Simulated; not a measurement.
# TiAu (Pm-3m): following an unstable mode, part 2 of 3

Which phase does TiAu (Pm-3m) fall into along its unstable mode, and how much energy does it gain?

DFT PBEsol, scalar-relativistic, plane waves, PAW; PAW set soft_1.

So far, highest frequency on the path or at a solved wavevector (cm⁻¹): step 2 (phonons on a q mesh) 224. Also lowest frequency on the path (cm⁻¹): step 2 -80.8.

### 4. The mode frozen in, largest atomic shift 0.22 Å

The atoms are moved along the unstable eigenvector, the largest shift by 0.22 Å, with the cell fixed.

Input file input.yaml:

```yaml
crystal:
  lattice:
    - [-3.2221917161, 0.0, 0.0]
    - [0.0, -3.2221917161, -3.2221917161]
    - [0.0, -3.2221917161, 3.2221917161]
  atoms:
    - { symbol: Ti, position: [0.5, -0.0417387883, 0.5], spin: 0.53 }
    - { symbol: Ti, position: [0.5, 0.5417387883, 0.0], spin: 0.53 }
    - { symbol: Au, position: [0.0, 0.4517212179, 0.5] }
    - { symbol: Au, position: [0.0, 1.0482787821, 0.0] }
kpoints:
  mp_grid: { grid: [14, 10, 10] }
hamiltonian:
  xc: pbesol
  pseudopotentials: { kind: paw, paw: { folder: soft_1 }, xc_functional: pbe }
scf:
  occupations: { method: gaussian, width: 0.15 }
output:
  forces: true
  stress: true
  eigenvalues: true
  populations: true
magnetization:
  spin_polarized: true
```

Run with:

```sh
$ dft run input.yaml --threads 4 --pin off --max-ram 10240MiB --backend cpu --events-out ev --progress --plain --runs-dir out
```

Numbers of over 12 decimals in the logs are rounded to 6 here.

The log of the run:

```text
[...]
Crystal: 4 atoms, lattice volume = 66.909 Å³
Basis set: ecut = 420 eV, 1275 PW (Γ), exchange–correlation on 48×64×64 points (8 copies of the dense FFT grid, shifted against one another)
Bands: 38, of which v1, the nominal top of the filled ones, is band 31 counted from 1 (30 counted from 0)
Symmetry: 8 space group operations
[...]
k-point 287 ↓: bands = [... 27 lower, 15.6221, 17.4220, 17.4220, 17.5542, 17.5542, 18.8558, 18.8558, 19.9440, ... 3 higher]
--- Löwdin populations: 4 sites ---
  site symbol       q [e]    m [muB]
     0     Ti     11.8612     0.7844
     1     Ti     11.8612     0.7844
     2     Au     18.7148     0.0206
     3     Au     18.7148     0.0206
  spilling = 0.013679 (of n_electrons = 62.000000)
[key lines of the parts left out:]
SCF converged after 12 iterations
Magnetization: 1.6743 μB (31.8371 up, 30.1629 down)
Free energy (F): -30967.051831 eV
Fermi energy:    17.691375 eV
P = ⅓ Tr σ = -0.9190 GPa (-9.190 kbar)
```

The job ended after 54 s (4 threads of Intel Xeon Platinum 8259CL at 2.50GHz (Skylake/Cascade Lake), shared host; peak memory 1.2 GiB).

Numbers from this step:

- magnetization: 1.674 μB
- absolute magnetization: 1.680 μB
- site moments: 0.6206, 0.6206, 0.04546, 0.04546 μB
- pressure: -0.9190 GPa
- energy from the undistorted cell: -41.91 meV/atom

The energy, extrapolated to zero smearing, is -41.91 meV/atom against the undistorted cell.

The run ends at a pressure of -0.92 GPa, with forces up to 0.27 eV/Å.

### 5. Energy along the mode, all amplitudes (two of the runs are shown above)

An imaginary frequency means negative curvature, so the energy should fall and then rise again as anharmonic terms take over.

Numbers from this step:

```
depth at the lowest point sampled  : 41.91 meV/atom
largest atomic shift at that point : 0.22 Å
```

Table of energy from the parent by largest atomic shift:

```
largest atomic shift (Å)  energy from the parent (meV/atom)
                   0.000                                  0
                   0.040                              -2.29
                   0.080                              -8.78
                   0.140                              -23.7
                   0.220                              -41.9
                   0.320                              -35.1
                   0.450                               56.0
```

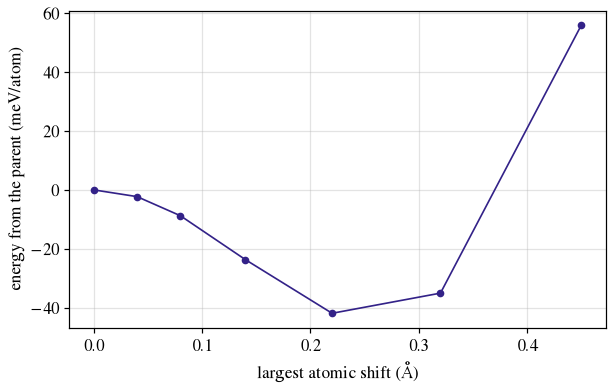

Energy from the parent against largest atomic shift.

Displacement at unit largest shift by atom:

```
atom  x (Å)   y (Å)   z (Å)   size
 Ti1  0.000   0.611   0.611  0.864
 Ti2  0.000  -0.611  -0.611  0.864
 Au3  0.000   0.707   0.707  1.000
 Au4  0.000  -0.707  -0.707  1.000
```

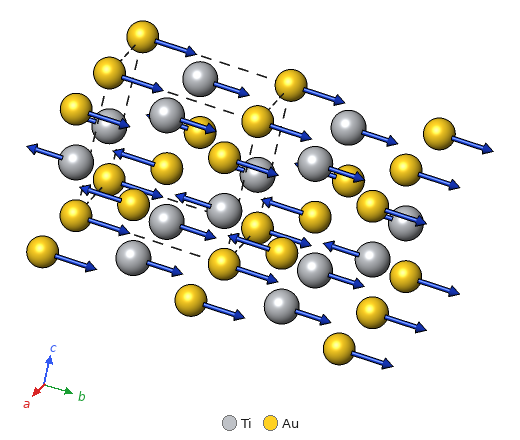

Displacement at unit largest shift as arrows, the longest 1.000 Å. 2×2×1 cells are drawn. Some periodic images of atoms are drawn too.

The lowest of the steps tried is at 0.22 Å, 41.9 meV/atom below the parent; the bottom of the well need not coincide with a step.

### 6. Relaxation from the frozen mode

Starting from the lowest point found, all atoms and the cell are let go, so that strain and other modes of the same symmetry can join in.

input.yaml: that of step 4 with these lines changed.

```diff
@@ -24 +24,6 @@
   spin_polarized: true
+relax:
+  adjacent_minimum: "off"
+  f_tol: 0.002
+  max_steps: 120
+  cell: { stress_tol: 0.03 }
```

The log of the run:

```text
[...]
Crystal: 4 atoms, lattice volume = 66.909 Å³
Basis set: ecut = 420 eV, 1275 PW (Γ), exchange–correlation on 48×64×64 points (8 copies of the dense FFT grid, shifted against one another)
Bands: 38, of which v1, the nominal top of the filled ones, is band 31 counted from 1 (30 counted from 0)
Symmetry: 8 space group operations
[...]
k-points: 288 of 1400
[...]
Starting moments: Σ|m| = 1.06 μB on 2 of 4 sites
[...]
SCF iter   1: F=—  HF=-30973.091427 eV  |F-HF|=—  |Δ(HF+E_count)|=         —  Δρ=1.32e-1 (↑1.31e-1 ↓1.32e-1)  dr2=8.12e1  dr2_m=6.25e-3  M=0.906 μB ∫|m|=0.956 μB  β_m=0.30  ethr=3.10e-3  ⟨swp⟩=3.6  Hψ=63589  notcnv=0
[...]
SCF iter  15: F=-30967.051831 eV  HF=-30967.051831 eV  |F-HF|=1.46e-11  |Δ(HF+E_count)|=  3.64e-12  Δρ=2.73e-8 (↑2.73e-8 ↓1.64e-8)  dr2=7.85e-13  dr2_m=4.22e-14  M=1.674 μB ∫|m|=1.679 μB  ethr=1.00e-12  ⟨swp⟩=1.0  Hψ=46080  notcnv=0
SCF 1 converged in 15 iterations: F = -30967.051831 eV  dr2 = 7.85e-13
[...]
relax step   1: F+E_penalty+E_count = -30967.05183133 eV  Δ(F+E_penalty+E_count) = +0.000e0 eV  max|allowed force component| = 1.895e-1 eV/Å  Δτ_max = 0.0000 Å  P = -0.919 GPa  Ω = 66.909 Å³  (15 SCF iters, dr2 threshold 1.00e-7 eV, accepted)
Crystal: 4 atoms, lattice volume = 65.581 Å³
Basis set: ecut = 420 eV, 1259 PW (Γ), exchange–correlation on 48×64×64 points (8 copies of the dense FFT grid, shifted against one another)
[...]
SCF iter   8: F=-30967.191621 eV  HF=-30967.191621 eV  |F-HF|=1.53e-8  |Δ(HF+E_count)|=   6.81e-8  Δρ=4.29e-6 (↑4.29e-6 ↓2.68e-6)  dr2=2.50e-8  dr2_m=1.52e-9  M=1.491 μB ∫|m|=1.512 μB  ethr=5.97e-10  ⟨swp⟩=4.7  Hψ=74321  notcnv=0
SCF 2 converged in 8 iterations: F = -30967.191621 eV  dr2 = 2.50e-8
[...]
relax step   2: F+E_penalty+E_count = -30967.19162066 eV  Δ(F+E_penalty+E_count) = -1.398e-1 eV  max|allowed force component| = 1.257e-1 eV/Å  Δτ_max = 0.0903 Å  P = +0.882 GPa  Ω = 65.581 Å³  energy of the carried Pulay correction = +3.470e-4 eV  (8 SCF iters, dr2 threshold 4.00e-7 eV, accepted)
Crystal: 4 atoms, lattice volume = 65.196 Å³
[...]
SCF iter  10: F=-30967.248415 eV  HF=-30967.248415 eV  |F-HF|=3.29e-9  |Δ(HF+E_count)|=   2.11e-8  Δρ=2.48e-6 (↑2.48e-6 ↓1.42e-6)  dr2=5.19e-9  dr2_m=7.67e-10  M=1.285 μB ∫|m|=1.308 μB  ethr=4.71e-11  ⟨swp⟩=2.0  Hψ=63968  notcnv=0
[...]
SCF 3 converged in 10 iterations: F = -30967.248415 eV  dr2 = 5.19e-9
relax step   3: F+E_penalty+E_count = -30967.24841548 eV  Δ(F+E_penalty+E_count) = -5.679e-2 eV  max|allowed force component| = 8.501e-2 eV/Å  Δτ_max = 0.0460 Å  P = +0.012 GPa  Ω = 65.196 Å³  energy of the carried Pulay correction = +4.492e-4 eV  (10 SCF iters, dr2 threshold 4.00e-7 eV, accepted)
[...]
relax step   4: F+E_penalty+E_count = -30967.25109329 eV  Δ(F+E_penalty+E_count) = -2.678e-3 eV  max|allowed force component| = 3.137e-2 eV/Å  Δτ_max = 0.0155 Å  P = +0.008 GPa  Ω = 65.102 Å³  energy of the carried Pulay correction = +4.741e-4 eV  (8 SCF iters, dr2 threshold 4.00e-7 eV, accepted)
[...]
relax step   5: F+E_penalty+E_count = -30967.25128545 eV  Δ(F+E_penalty+E_count) = -1.922e-4 eV  max|allowed force component| = 1.483e-2 eV/Å  Δτ_max = 0.0069 Å  P = -0.055 GPa  Ω = 65.099 Å³  energy of the carried Pulay correction = +4.748e-4 eV  (8 SCF iters, dr2 threshold 1.51e-7 eV, accepted)
[...]
relax step   6: F+E_penalty+E_count = -30967.25143330 eV  Δ(F+E_penalty+E_count) = -1.479e-4 eV  max|allowed force component| = 8.304e-4 eV/Å  Δτ_max = 0.0024 Å  P = +0.066 GPa  Ω = 65.044 Å³  energy of the carried Pulay correction = +4.895e-4 eV  (8 SCF iters, dr2 threshold 8.01e-8 eV, accepted)
[...]
relax step   7: F+E_penalty+E_count = -30967.25142521 eV  Δ(F+E_penalty+E_count) = +8.083e-6 eV  max|allowed force component| = 1.283e-3 eV/Å  Δτ_max = 0.0003 Å  P = -0.035 GPa  Ω = 65.089 Å³  energy of the carried Pulay correction = +4.776e-4 eV  (8 SCF iters, dr2 threshold 1.11e-8 eV, accepted)
[...]
relax step   8: F+E_penalty+E_count = -30967.25143159 eV  Δ(F+E_penalty+E_count) = -6.380e-6 eV  max|allowed force component| = 5.536e-5 eV/Å  Δτ_max = 0.0003 Å  P = -0.000 GPa  Ω = 65.073 Å³  energy of the carried Pulay correction = +4.818e-4 eV  (8 SCF iters, dr2 threshold 4.12e-9 eV, accepted)
Basis set: ecut = 420 eV, 1263 PW (Γ), exchange–correlation on 40×72×64 points (8 copies of the dense FFT grid, shifted against one another)
[...]
SCF iter  11: F=-30967.251278 eV  HF=-30967.251278 eV  |F-HF|=7.28e-12  |Δ(HF+E_count)|=  1.09e-11  Δρ=4.23e-8 (↑3.50e-8 ↓4.23e-8)  dr2=3.90e-12  dr2_m=5.20e-14  M=1.123 μB ∫|m|=1.143 μB  ethr=1.00e-12  ⟨swp⟩=3.2  Hψ=74057  notcnv=0
SCF 9 converged in 11 iterations: F = -30967.251278 eV  dr2 = 3.90e-12
relax step   9: F+E_penalty+E_count = -30967.25127789 eV  Δ(F+E_penalty+E_count) = +1.537e-4 eV  max|allowed force component| = 2.532e-4 eV/Å  Δτ_max = 0.0000 Å  P = +0.002 GPa  Ω = 65.073 Å³  stress off target by 2.21e-2 GPa  SCF on the basis re-selected at this cell (its energy is not comparable with the rows above)  (11 SCF iters)
basis re-selected at this cell: Δ(F+E_penalty+E_count) = +1.537e-4 eV, ΔP = +0.003 GPa vs the last step (what re-selecting the basis moved, of the pressure what is left beyond the Pulay correction that the steps carried, after the strain that the cell walked since its last selection, with what the two solves' SCF thresholds leave and, on support functions, any second-order correction that the steps lacked; it is no measure of the basis error at this ecutwfc). The dense FFT grid was sized anew with the basis: this SCF ran on 20×36×32 points, the steps before it on 24×32×32, so part of this shift can come from that change (see relax.cell in the input reference). [rest of the remark cut]
SCF converged after 11 iterations
Magnetization: 1.1225 μB (31.5613 up, 30.4387 down)
Absolute magnetization: 1.1438 μB (∫|ρ↑−ρ↓|, with the PAW one-centre terms)
[...]
Per-site moments (μB) at R_I (Å): [(0.445052, 1.151574), (0.445052, 1.151574), (0.016079, 1.151574), (0.016079, 1.151574)]
Free energy (F): -30967.251278 eV
[...]
Internal energy: -30967.208578 eV  (E = F + TS)
E sigma→0 (E₀):  -30967.229928 eV
Entropy (-TS):   -0.042700 eV (-10.675 meV/atom)
Fermi energy:    18.268402 eV
[...]
--- Forces (eV/Å), atoms counted from 1 ---
  atom   1  Ti     0.00000000    -0.00003910    -0.00003910
  atom   2  Ti    -0.00000000     0.00003910     0.00003910
  atom   3  Au    -0.00000000     0.00025323     0.00025323
  atom   4  Au     0.00000000    -0.00025323    -0.00025323
  max |Σ_I F_I| component: 0.00e0 eV/Å
--- Stress (GPa, compression-positive) ---
       -0.015700       0.000000       0.000000
        0.000000       0.011578       0.010536
        0.000000       0.010536       0.011578
  P = ⅓ Tr σ = 0.0025 GPa (0.025 kbar)
--- Band table (eV; the first three rows and the last of 576) ---
  k-point 0 ↑: bands = [... 27 lower, 15.2121, 16.7892, 17.6955, 17.7004, 17.9550, 18.0465, 19.7508, 20.2697, ... 3 higher]
  k-point 1 ↑: bands = [... 27 lower, 15.1647, 16.9721, 17.3470, 17.6726, 18.0135, 18.1477, 19.7503, 20.2148, ... 3 higher]
  k-point 2 ↑: bands = [... 27 lower, 14.9385, 16.9345, 17.3863, 17.6344, 17.9792, 18.2923, 19.7069, 20.1025, ... 3 higher]
  k-point 287 ↓: bands = [... 27 lower, 17.0396, 18.2989, 18.2989, 18.3161, 18.3161, 19.4321, 19.4321, 20.5262, ... 3 higher]
--- Relaxed structure (8 steps of the walk, 8 accepted, 1 SCFs on fresh bases) ---
  F+E_penalty+E_count = -30967.25127789 eV   max|allowed force component| = 2.532e-4 eV/Å   (the final SCF, on the basis selected at the relaxed cell)
  cell:  # Å, volume = 65.0730 Å³
    - [-2.891850, 0, 0]
    - [0, -3.467758, -3.467758]
    - [0, -3.244488, 3.244488]
  atoms:
    - { symbol: Ti, position: [0.5, -0.064571, 0.5] }
    - { symbol: Ti, position: [0.5, 0.564571, 0.0] }
    - { symbol: Au, position: [0, 0.429389, 0.5] }
    - { symbol: Au, position: [0, 1.070611, 0.0] }
--- Löwdin populations: 4 sites ---
  site symbol       q [e]    m [muB]
     0     Ti     11.8998     0.5482
     1     Ti     11.8998     0.5482
     2     Au     18.6858     0.0073
     3     Au     18.6858     0.0073
  spilling = 0.013368 (of n_electrons = 62.000000)
```

Elapsed: 6.6 min, on 4 threads; peak memory 1.3 GiB.

The steps of the relaxation:

```
step  energy less that of the first step (eV)  largest force component (eV/Å)  pressure (GPa)  volume (Å³)
   1                                   0.0000                          0.1895           -0.92        66.91
   2                                  -0.1398                          0.1257            0.88        65.58
   3                                  -0.1966                          0.0850            0.01        65.20
   4                                  -0.1993                          0.0314            0.01        65.10
   5                                  -0.1995                          0.0148           -0.06        65.10
   6                                  -0.1996                          0.0008            0.07        65.04
   7                                  -0.1996                          0.0013           -0.03        65.09
   8                                  -0.1996                          0.0001            0.00        65.07
  9*                                  -0.1994                          0.0003            0.00        65.07
```

Relaxation steps marked * repeat the geometry before them on a plane-wave basis chosen anew for their cell, so energy and pressure can jump there.

Forces are held to the 8 operations that the run works with; a distortion that breaks them can't arise in this run.

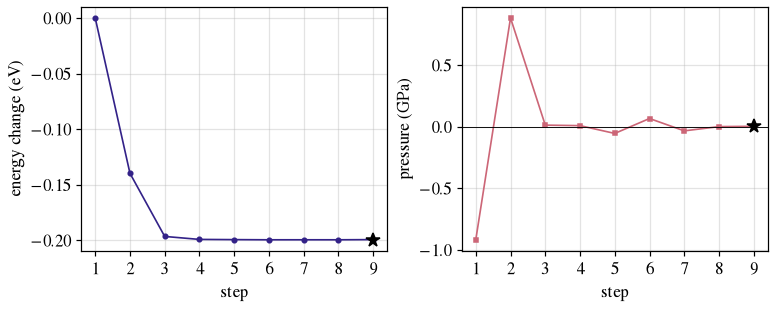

Energy and pressure along the relaxation. Stars mark steps on a basis chosen anew.

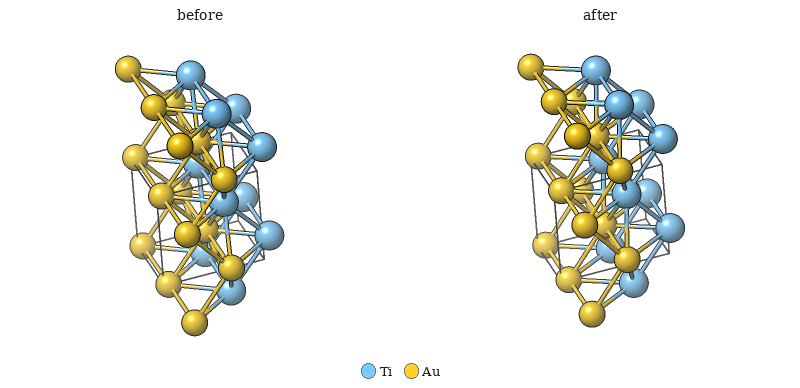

Before and after, at one scale.

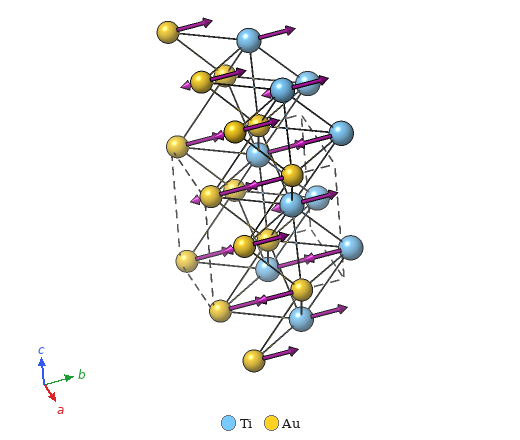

Displacements in the relaxation, exaggerated, measured against the changing cell; the longest in the cell stands for 0.11 Å. 2×1×2 cells are drawn. Some periodic images of atoms are drawn too.

```
     cell as run  before  after   change
           a (Å)   3.222  2.892  -10.3 %
           b (Å)   4.557  4.904   +7.6 %
           c (Å)   4.557  4.588   +0.7 %
volume (Å³/atom)   16.73  16.27   -2.7 %
```

The atoms that moved most (Å, as changes of fractional coordinates times the final cell):

```
atom     dx      dy      dz  length
 Ti1  0.000   0.079   0.079   0.112
 Ti2  0.000  -0.079  -0.079   0.112
 Au4  0.000  -0.077  -0.077   0.110
 Au3  0.000   0.077   0.077   0.110
```

Numbers from this step:

* magnetization: 1.123 μB
* absolute magnetization: 1.144 μB
* site moments: 0.4451, 0.4451, 0.01608, 0.01608 μB
* pressure: 0.002485 GPa
* volume per atom: 16.27 Å³

The distorted start has space group Pmma; the relaxation ends in Pmma.

### 7. The new phase in its own primitive cell

The relaxed structure is symmetrised, reduced to its primitive cell and relaxed tightly, as its phonons need.

input.yaml, the sections that differ from step 6:

```yaml
crystal:
  lattice:
    - [4.588398766, 0.0, 0.0]
    - [0.0, 2.8918497589, 0.0]
    - [0.0, 0.0, 4.9041501124]
  atoms:
    - { symbol: Ti, position: [0.25, 0.5, 0.6854290212], spin: 0.49 }
    - { symbol: Ti, position: [0.75, 0.5, 0.3145709788], spin: 0.49 }
    - { symbol: Au, position: [0.25, 0.0, 0.1793887174] }
    - { symbol: Au, position: [0.75, 0.0, 0.8206112826] }
kpoints:
  mp_grid: { grid: [10, 14, 10] }
relax:
  adjacent_minimum: "off"
  f_tol: 0.001
  max_steps: 60
  cell: { stress_tol: 0.01 }
# hamiltonian, scf, output, magnetization: as in step 6
```

The log of the run:

```text
[...]
Crystal: 4 atoms, lattice volume = 65.073 Å³
Basis set: ecut = 420 eV, 1263 PW (Γ), exchange–correlation on 64×40×72 points (8 copies of the dense FFT grid, shifted against one another)
Bands: 38, of which v1, the nominal top of the filled ones, is band 31 counted from 1 (30 counted from 0)
Symmetry: 8 space group operations
[...]
- { symbol: Ti, position: [0.750000, 0.500000, 0.314613] }
    - { symbol: Au, position: [0.250000, 0, 0.179351] }
    - { symbol: Au, position: [0.750000, 0, 0.820649] }
--- Löwdin populations: 4 sites ---
  site symbol       q [e]    m [muB]
     0     Ti     11.8999     0.5453
     1     Ti     11.8999     0.5453
     2     Au     18.6857     0.0072
     3     Au     18.6857     0.0072
  spilling = 0.013366 (of n_electrons = 62.000000)
[key lines of the parts left out:]
SCF converged after 6 iterations
Magnetization: 1.1166 μB (31.5583 up, 30.4417 down)
Free energy (F): -30967.251280 eV
Fermi energy:    18.270466 eV
P = ⅓ Tr σ = 0.0061 GPa (0.061 kbar)
```

The job ended after 2.8 min (4 threads; peak memory 1.2 GiB; 10 min of CPU time).

Little changed from the start: no atom moved by 0.005 Å and no cell edge by 0.1 %.

Numbers from this step:

* magnetization: 1.117 μB
* absolute magnetization: 1.138 μB
* site moments: 0.4427, 0.4427, 0.01596, 0.01596 μB
* pressure: 0.006066 GPa

The largest force component left is 0.27 meV/Å and the pressure is 0.006 GPa, within the tolerances set. The cell now holds 16.27 Å³/atom.

(Continued in part 3 of 3.)

[Logs are printed without paths, hosts, clocks, repeated set-up lines and the standing remarks that a program may print on its own settings, such as how far it seeks lower states.]

[Hosts, paths, dates, database ids (printed as entryN), source tags and the programs' standing remarks are cut or masked in the printed files.]
